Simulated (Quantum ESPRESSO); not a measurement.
# Carriers in BaO2, part 2 of 5

Wanted: the gap, valleys, effective masses and constant-relaxation-time transport of BaO2.

Quantum ESPRESSO 7.5; DFT LDA, scalar-relativistic, plane waves, GBRV ultrasoft pseudopotentials.

So far, gap on the ground-state mesh (eV): step 2 (a first look on a coarse mesh) 2.28.

## Step 3: Relaxation

Gaps and masses hang on the geometry, which is therefore relaxed at this level first.

relax.in reads:

```
 &control
    calculation='vc-relax',
    prefix='x',
    outdir='./tmp',
    pseudo_dir='./pseudo',
    tprnfor=.true.,
    tstress=.true.,
    forc_conv_thr=2.0d-05,
    etot_conv_thr=1.0d-07,
    nstep=40,
 /
 &system
    ibrav=0,
    nat=3,
    ntyp=2,
    ecutwfc=45.0,
    ecutrho=270.0,
    occupations='fixed',
    nbnd=13,
 /
 &electrons
    conv_thr=1.0d-11,
    mixing_beta=0.7,
    electron_maxstep=100,
 /
 &ions
 /
 &cell
    press_conv_thr=0.1,
 /
ATOMIC_SPECIES
 Ba    137.3270  Ba.upf
 O      15.9990  O.upf
CELL_PARAMETERS angstrom
     1.937700000   -3.960469000    0.000000000
     1.937700000    3.960469000    0.000000000
     0.000000000    0.000000000    3.663740000
ATOMIC_POSITIONS crystal
 Ba     0.000000000   0.000000000   0.000000000
 O      0.403853000   0.596147000   0.500000000
 O      0.596147000   0.403853000   0.500000000
K_POINTS automatic
 8 8 6 0 0 0
```

Started as:

```sh
$ OMP_NUM_THREADS=1 mpirun -n 4 pw.x -nk 4 -in relax.in > relax.out
```

Output:

```text
[banner, memory and clock lines left out]
Program PWSCF v.7.5

     Message from routine setup:
     using ibrav=0 with symmetry is DISCOURAGED, use correct ibrav instead

     G-vector sticks info

     bravais-lattice index     =            0
     lattice parameter (alat)  =       8.3320  a.u.
     unit-cell volume          =     379.4761 (a.u.)^3
     number of atoms/cell      =            3
     number of atomic types    =            2
     number of electrons       =        22.00
     number of Kohn-Sham states=           13
     kinetic-energy cutoff     =      45.0000  Ry
     charge density cutoff     =     270.0000  Ry
     scf convergence threshold =      1.0E-11
     mixing beta               =       0.7000
     number of iterations used =            8  plain     mixing
     energy convergence thresh.=      1.0E-07
     force convergence thresh. =      2.0E-05
     press convergence thresh. =      1.0E-01
     Exchange-correlation= SLA  PZ   NOGX NOGC
                           (   1   1   0   0   0   0   0)
     nstep                     =           40

     celldm(1)=   8.331956  celldm(2)=   0.000000  celldm(3)=   0.000000
     celldm(4)=   0.000000  celldm(5)=   0.000000  celldm(6)=   0.000000

     crystal axes: (cart. coord. in units of alat)
               a(1) = (   0.439479  -0.898253   0.000000 )
               a(2) = (   0.439479   0.898253   0.000000 )
               a(3) = (   0.000000   0.000000   0.830953 )

     reciprocal axes: (cart. coord. in units 2 pi/alat)
               b(1) = (  1.137710 -0.556636  0.000000 )
               b(2) = (  1.137710  0.556636 -0.000000 )
               b(3) = ( -0.000000  0.000000  1.203437 )

     PseudoPot. # 1 for Ba read from file:
     ./pseudo/Ba.upf
     Pseudo is Ultrasoft + core correction, Zval = 10.0
     Using radial grid of  907 points,  7 beta functions with:
                l(1) =   0
                l(2) =   0
                l(3) =   1
                l(4) =   1
                l(5) =   2
                l(6) =   2
                l(7) =   3
     Q(r) pseudized with  6 coefficients,  rinner =    1.700   1.700   1.700
                                                       1.700   1.700   1.700
                                                       1.700

     PseudoPot. # 2 for O  read from file:
     ./pseudo/O.upf
     Pseudo is Ultrasoft + core correction, Zval =  6.0
     Using radial grid of  737 points,  5 beta functions with:
                l(1) =   0
                l(2) =   0
                l(3) =   1
                l(4) =   1
                l(5) =   2
     Q(r) pseudized with  8 coefficients,  rinner =    0.900   0.900   0.900
                                                       0.900   0.900

     atomic species   valence    mass     pseudopotential
     Ba               10.00   137.32700     Ba( 1.00)
     O                 6.00    15.99900     O ( 1.00)

      8 Sym. Ops., with inversion, found

   Cartesian axes

     site n.     atom                  positions (alat units)
         1        Ba     tau(   1) = (   0.0000000   0.0000000   0.0000000  )
         2        O      tau(   2) = (   0.4394793   0.1727286   0.4154766  )
         3        O      tau(   3) = (   0.4394793  -0.1727286   0.4154766  )

     number of k points=    84
                       cart. coord. in units 2pi/alat
        k(    1) = (   0.0000000   0.0000000   0.0000000), wk =   0.0052083
        k(    2) = (   0.0000000   0.0000000   0.2005729), wk =   0.0104167
        k(    3) = (   0.0000000   0.0000000   0.4011457), wk =   0.0104167
        k(    4) = (   0.0000000   0.0000000  -0.6017186), wk =   0.0052083
        k(    5) = (   0.1422137   0.0695795   0.0000000), wk =   0.0208333
        k(    6) = (   0.1422137   0.0695795   0.2005729), wk =   0.0416667
        k(    7) = (   0.1422137   0.0695795   0.4011457), wk =   0.0416667
        k(    8) = (   0.1422137   0.0695795  -0.6017186), wk =   0.0208333
        k(    9) = (   0.2844275   0.1391591   0.0000000), wk =   0.0208333
        k(   10) = (   0.2844275   0.1391591   0.2005729), wk =   0.0416667
        k(   11) = (   0.2844275   0.1391591   0.4011457), wk =   0.0416667
        k(   12) = (   0.2844275   0.1391591  -0.6017186), wk =   0.0208333
        k(   13) = (   0.4266412   0.2087386   0.0000000), wk =   0.0208333
        k(   14) = (   0.4266412   0.2087386   0.2005729), wk =   0.0416667
        k(   15) = (   0.4266412   0.2087386   0.4011457), wk =   0.0416667
        k(   16) = (   0.4266412   0.2087386  -0.6017186), wk =   0.0208333
[...]
Dense  grid:    28433 G-vectors     FFT dimensions: (  45,  45,  40)

     Smooth grid:    15513 G-vectors     FFT dimensions: (  36,  36,  30)

     Check: negative core charge=   -0.000002

     Initial potential from superposition of free atoms

     starting charge      21.9873, renormalised to      22.0000

     negative rho (up, down):  9.799E-02 0.000E+00
     Starting wfcs are   21 randomized atomic wfcs

     per-process dynamical memory:    41.3 Mb

     Self-consistent Calculation

     iteration #  1     ecut=    45.00 Ry     beta= 0.70
     Davidson diagonalization with overlap
     ethr =  1.00E-02,  avg # of iterations =  2.0

     negative rho (up, down):  9.331E-02 0.000E+00

     total energy              =    -134.84648159 Ry
     estimated scf accuracy    <       0.41905891 Ry

     iteration #  2     ecut=    45.00 Ry     beta= 0.70
     Davidson diagonalization with overlap
     ethr =  1.90E-03,  avg # of iterations =  4.5

     negative rho (up, down):  9.067E-02 0.000E+00

     total energy              =    -134.87766700 Ry
     estimated scf accuracy    <       0.62782328 Ry

     iteration #  3     ecut=    45.00 Ry     beta= 0.70
     Davidson diagonalization with overlap
     ethr =  1.90E-03,  avg # of iterations =  2.9

     negative rho (up, down):  8.864E-02 0.000E+00

     total energy              =    -135.01627103 Ry
     estimated scf accuracy    <       0.00703365 Ry

     iteration #  4     ecut=    45.00 Ry     beta= 0.70
     Davidson diagonalization with overlap
     ethr =  3.20E-05,  avg # of iterations =  5.0

     negative rho (up, down):  8.868E-02 0.000E+00

     total energy              =    -135.01727771 Ry
     estimated scf accuracy    <       0.00260634 Ry

     iteration #  5     ecut=    45.00 Ry     beta= 0.70
     Davidson diagonalization with overlap
     ethr =  1.18E-05,  avg # of iterations =  2.2

     negative rho (up, down):  8.882E-02 0.000E+00

     total energy              =    -135.01747876 Ry
     estimated scf accuracy    <       0.00019721 Ry

[...]
total energy              =    -135.03137125 Ry
     estimated scf accuracy    <          6.2E-10 Ry

     iteration # 11     ecut=    45.00 Ry     beta= 0.70
     Davidson diagonalization with overlap
     ethr =  2.82E-12,  avg # of iterations =  2.1

     negative rho (up, down):  8.786E-02 0.000E+00

     total energy              =    -135.03137125 Ry
     estimated scf accuracy    <          6.1E-11 Ry

     iteration # 12     ecut=    45.00 Ry     beta= 0.70
     Davidson diagonalization with overlap
     ethr =  2.76E-13,  avg # of iterations =  3.6

     negative rho (up, down):  8.786E-02 0.000E+00

     total energy              =    -135.03137125 Ry
     estimated scf accuracy    <          4.2E-12 Ry

     iteration # 13     ecut=    45.00 Ry     beta= 0.70
     Davidson diagonalization with overlap
     ethr =  1.00E-13,  avg # of iterations =  1.0

     negative rho (up, down):  8.786E-02 0.000E+00

     total energy              =    -135.03137125 Ry
     estimated scf accuracy    <          7.3E-13 Ry

     iteration # 14     ecut=    45.00 Ry     beta= 0.70
     Davidson diagonalization with overlap
     ethr =  1.00E-13,  avg # of iterations =  1.0

     negative rho (up, down):  8.786E-02 0.000E+00

     total energy              =    -135.03137125 Ry
     estimated scf accuracy    <          1.2E-13 Ry

     iteration # 15     ecut=    45.00 Ry     beta= 0.70
     Davidson diagonalization with overlap
     ethr =  1.00E-13,  avg # of iterations =  1.0

     negative rho (up, down):  8.786E-02 0.000E+00

     End of self-consistent calculation

[...]
k = 0.0000 0.0000-0.6371 (  1550 PWs)   bands (ev):

[...]
k = 0.1410 0.0809-0.6371 (  1558 PWs)   bands (ev):

[...]
k = 0.2820 0.1617-0.6371 (  1588 PWs)   bands (ev):

[...]
k = 0.4230 0.2426-0.6371 (  1600 PWs)   bands (ev):

[...]
k =-0.5640-0.3234-0.6371 (  1592 PWs)   bands (ev):

[...]
k = 0.2820-0.0000-0.6371 (  1582 PWs)   bands (ev):

[...]
k = 0.4230 0.0809 0.2124 (  1579 PWs)   bands (ev):

[...]
k = 0.4230 0.0809 0.4248 (  1592 PWs)   bands (ev):

[...]
k = 0.4230 0.0809-0.6371 (  1584 PWs)   bands (ev):

[...]
k = 0.5640 0.1617 0.0000 (  1572 PWs)   bands (ev):

[...]
k = 0.5640 0.1617 0.2124 (  1583 PWs)   bands (ev):

[...]
k = 0.5640 0.1617 0.4248 (  1591 PWs)   bands (ev):

[...]
k = 0.5640 0.1617-0.6371 (  1598 PWs)   bands (ev):

[...]
k =-0.4230-0.4043-0.6371 (  1602 PWs)   bands (ev):

[...]
k =-0.2820-0.3234-0.6371 (  1588 PWs)   bands (ev):

[...]
k =-0.1410-0.2426-0.6371 (  1574 PWs)   bands (ev):

[...]
k = 0.0000-0.1617-0.6371 (  1560 PWs)   bands (ev):

[...]
k = 0.5640-0.0000-0.6371 (  1608 PWs)   bands (ev):

[...]
k = 0.7050 0.0809 0.0000 (  1588 PWs)   bands (ev):

[...]
k = 0.7050 0.0809 0.2124 (  1588 PWs)   bands (ev):

[...]
k = 0.7050 0.0809 0.4248 (  1585 PWs)   bands (ev):

[...]
k = 0.7050 0.0809-0.6371 (  1604 PWs)   bands (ev):

[...]
k =-0.2820-0.4851 0.2124 (  1585 PWs)   bands (ev):

[...]
k =-0.2820-0.4851 0.4248 (  1588 PWs)   bands (ev):

[...]
k =-0.2820-0.4851-0.6371 (  1602 PWs)   bands (ev):

[...]
k =-0.1410-0.4043 0.0000 (  1577 PWs)   bands (ev):

[...]
k =-0.1410-0.4043 0.2124 (  1582 PWs)   bands (ev):

[...]
k =-0.1410-0.4043 0.4248 (  1587 PWs)   bands (ev):

[...]
k =-0.1410-0.4043-0.6371 (  1588 PWs)   bands (ev):

[...]
k = 0.0000-0.3234 0.2124 (  1587 PWs)   bands (ev):

[...]
k = 0.0000-0.3234 0.4248 (  1588 PWs)   bands (ev):

[...]
k = 0.0000-0.3234-0.6371 (  1584 PWs)   bands (ev):

[...]
k = 0.8460-0.0000 0.0000 (  1590 PWs)   bands (ev):

[...]
k = 0.8460-0.0000 0.2124 (  1594 PWs)   bands (ev):

[...]
k = 0.8460-0.0000 0.4248 (  1592 PWs)   bands (ev):

[...]
k = 0.8460-0.0000-0.6371 (  1602 PWs)   bands (ev):

[...]
k =-0.1410-0.5660 0.0000 (  1575 PWs)   bands (ev):

[...]
k =-0.1410-0.5660 0.2124 (  1587 PWs)   bands (ev):

[...]
k =-0.1410-0.5660 0.4248 (  1591 PWs)   bands (ev):

[...]
k =-0.1410-0.5660-0.6371 (  1594 PWs)   bands (ev):

[...]
k = 0.0000-0.4851 0.0000 (  1576 PWs)   bands (ev):

   -16.7961 -11.0229  -5.5528  -2.0626  -1.4043  -1.1370   4.6121   5.9669
     5.9823   8.6928   9.2648  11.7039  13.4391

          k = 0.0000-0.4851 0.2124 (  1584 PWs)   bands (ev):

   -16.7069 -11.1054  -5.4265  -1.9107  -1.6542  -1.3801   4.6067   5.4984
     5.5264   8.6788   9.3193  12.5325  13.5696

          k = 0.0000-0.4851 0.4248 (  1591 PWs)   bands (ev):

   -16.5156 -11.2922  -5.1354  -2.1101  -1.8516  -1.5632   4.5861   4.5944
     4.7584   8.7160   9.4366  12.9023  15.0451

          k = 0.0000-0.4851-0.6371 (  1604 PWs)   bands (ev):

   -16.4123 -11.3978  -4.9620  -2.2271  -2.1879  -1.3589   4.1266   4.4187
     4.5927   8.7672   9.4988  12.7368  15.5928

          k =-1.1281 0.0000 0.0000 (  1582 PWs)   bands (ev):

   -16.7668 -11.0046  -5.7683  -2.1093  -1.3648  -1.1005   4.7446   5.9103
     5.9958   8.5262   9.5022  11.9486  13.2572

          k =-1.1281 0.0000 0.2124 (  1588 PWs)   bands (ev):

   -16.6795 -11.0811  -5.6273  -1.9553  -1.5771  -1.4473   4.7910   5.4314
     5.5258   8.5716   9.5481  12.9340  13.0595

          k =-1.1281 0.0000 0.4248 (  1590 PWs)   bands (ev):

   -16.4926 -11.2545  -5.2926  -2.0559  -2.0258  -1.6020   4.5021   4.7206
     4.8777   8.7418   9.6425  12.5132  15.0134

          k =-1.1281 0.0000-0.6371 (  1588 PWs)   bands (ev):

   -16.3920 -11.3528  -5.0836  -2.3377  -2.2704  -1.3935   4.0344   4.3850
     4.8968   8.8800   9.6911  12.1590  16.1136

     highest occupied, lowest unoccupied level (ev):     9.6911   11.3466

!    total energy              =    -135.03137125 Ry
     estimated scf accuracy    <          4.8E-16 Ry

     The total energy is the sum of the following terms:
     one-electron contribution =     -19.33225418 Ry
     hartree contribution      =      23.81137698 Ry
     xc contribution           =     -42.17245475 Ry
     ewald contribution        =     -97.33803930 Ry

     convergence has been achieved in  15 iterations

     negative rho (up, down):  8.786E-02 0.000E+00

     Forces acting on atoms (cartesian axes, Ry/au):

     atom    1 type  1   force =     0.00000000    0.00000000    0.00000000
     atom    2 type  2   force =    -0.00000000    0.00029750    0.00000000
     atom    3 type  2   force =     0.00000000   -0.00029750    0.00000000

     Total force =     0.000421     Total SCF correction =     0.000000

     Computing stress (Cartesian axis) and pressure

     negative rho (up, down):  8.786E-02 0.000E+00
          total   stress  (Ry/bohr**3)                   (kbar)     P=        0.58
   0.00000429  -0.00000000   0.00000000            0.63       -0.00        0.00
  -0.00000000   0.00000248   0.00000000           -0.00        0.37        0.00
   0.00000000   0.00000000   0.00000513            0.00        0.00        0.75

     XML data file, charge density, pseudopotentials, collected wavefunctions
```

Wall time 2.5 min (4 MPI ranks of Arm Neoverse V2, shared host); peak memory 0.12 GiB.

Step by step:

```tsv
step	energy less that of the first step (eV)	largest force (eV/Å)	volume (Å³)
1	0.0000	0.7112	56.23
2	-0.0730	0.2272	54.28
3	-0.1062	0.4478	52.07
4	-0.1134	0.2221	51.44
5	-0.1235	0.0179	50.61
6	-0.1335	0.1372	49.88
7	-0.1480	0.2328	48.89
8	-0.1669	0.3022	47.52
9	-0.1811	0.3265	45.73
10	-0.1870	0.3126	46.29
11	-0.1914	0.2059	46.44
12	-0.1954	0.0208	46.47
13	-0.1962	0.0840	46.33
14	-0.1967	0.0813	46.17
15	-0.1969	0.0335	46.08
16	-0.1969	0.0055	46.08
17	-0.1969	0.0001	46.09
18	-0.1969	0.0000	46.09
19	-0.1877	0.0076	46.09
```

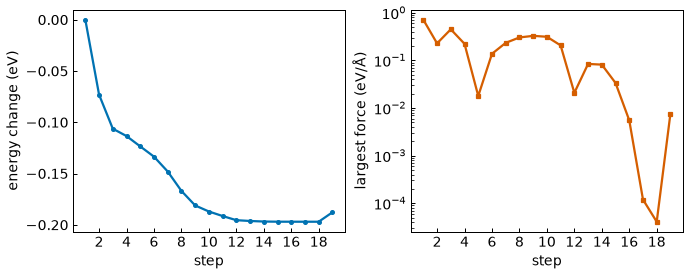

Energy and largest force along the relaxation.

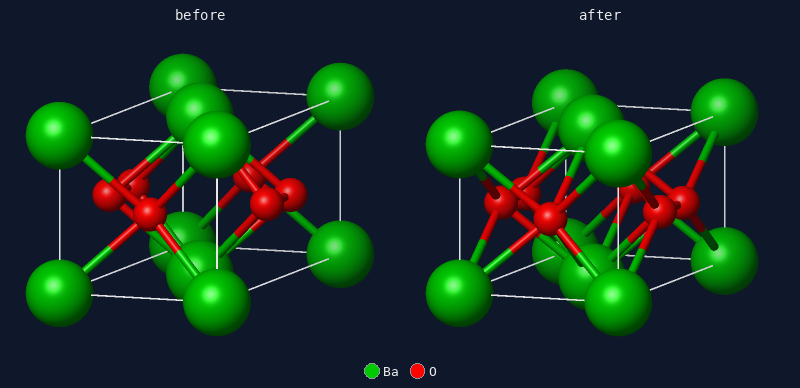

The structure before and after the relaxation, drawn at the same scale.

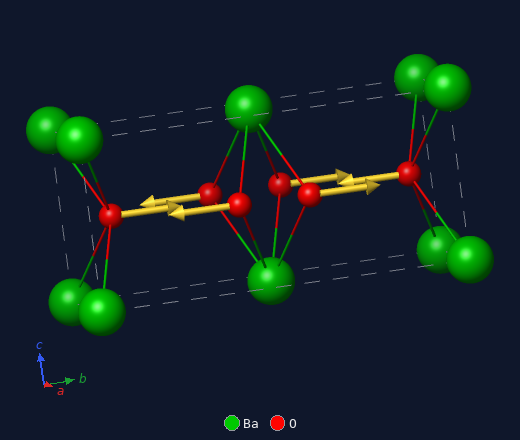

Displacements in the relaxation, exaggerated, measured against the changing cell; the longest in the cell stands for 0.09 Å. Some periodic images of atoms are drawn too.

```tsv
cell as run	before	after	change
a (Å)	4.409	3.929	-10.9 %
b (Å)	4.409	3.929	-10.9 %
c (Å)	3.664	3.460	-5.6 %
γ (°)	127.86	120.34	-5.9 %
volume (Å³/atom)	18.74	15.36	-18.0 %
```

The atoms that moved most (Å, as changes of fractional coordinates times the final cell):

```tsv
atom	dx	dy	dz	length
O2	0.000	0.085	0.000	0.085
O3	0.000	-0.085	0.000	0.085
```

Final coordinates:

```
CELL_PARAMETERS angstrom
1.95427 -3.40823 0.00000
1.95427 3.40823 0.00000
0.00000 0.00000 3.46012
ATOMIC_POSITIONS crystal
Ba 0.00000 0.00000 0.00000
O 0.39134 0.60866 0.50000
O 0.60866 0.39134 0.50000
```

This step gave:

* free energy: -1837.1954 eV
* energy per atom: -612.3985 eV
* volume per atom: 15.36 Å³
* pressure: 0.05833 GPa
* gap on the ground-state mesh: 1.655 eV

The relaxation ends with a largest force of 0.0076 eV/Å.

[end of part 2 of 5]

[Launcher and loader lines and one remark on files are left out of these logs.]

[Logs are printed without paths, hosts, clocks, repeated set-up lines and the standing remarks that a program may print on its own settings, such as how far it seeks lower states.]

[Hosts, paths, dates, database ids (printed as entryN), source tags and the programs' standing remarks are cut or masked in the printed files.]
